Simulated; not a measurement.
# Quasi-harmonic free energies of LiCl

LiCl in the cubic space group Fm3̄m. Phonons at six volumes (LDA) give the vibrational free energy that is added to the static energy. Triangles mark the minima; the curves are shifted so that they don't overlap.

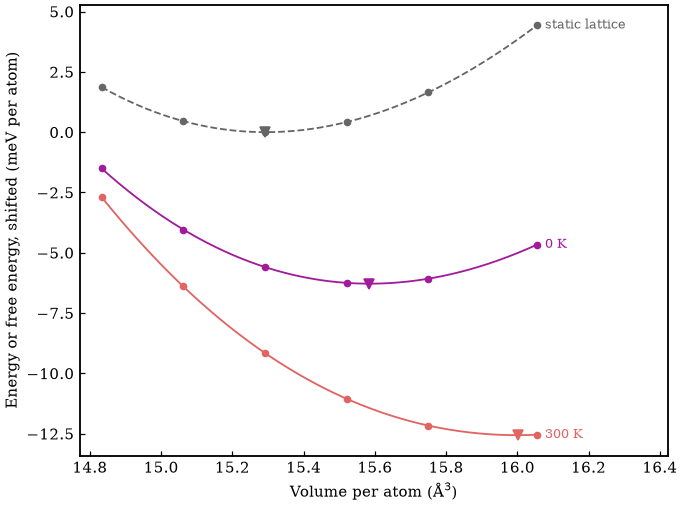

Zero-point vibrations alone move the best volume from 15.29 to 15.58 Å³ per atom, by 1.90 %. At 300 K the minimum lies at 16.00 Å³, 2.7 % above that at 0 K. Where phonons soften on expansion, a larger volume gains entropy, and with temperature that outweighs the elastic cost.

Values given without a source come from calculations.

The run (DFPT phonons, LDA, LiCl, 2 atoms, k-mesh 8×8×8, cutoff 420 eV, q-mesh 4×4×4) took 25 s on 4 threads of Arm Neoverse V1, shared host.
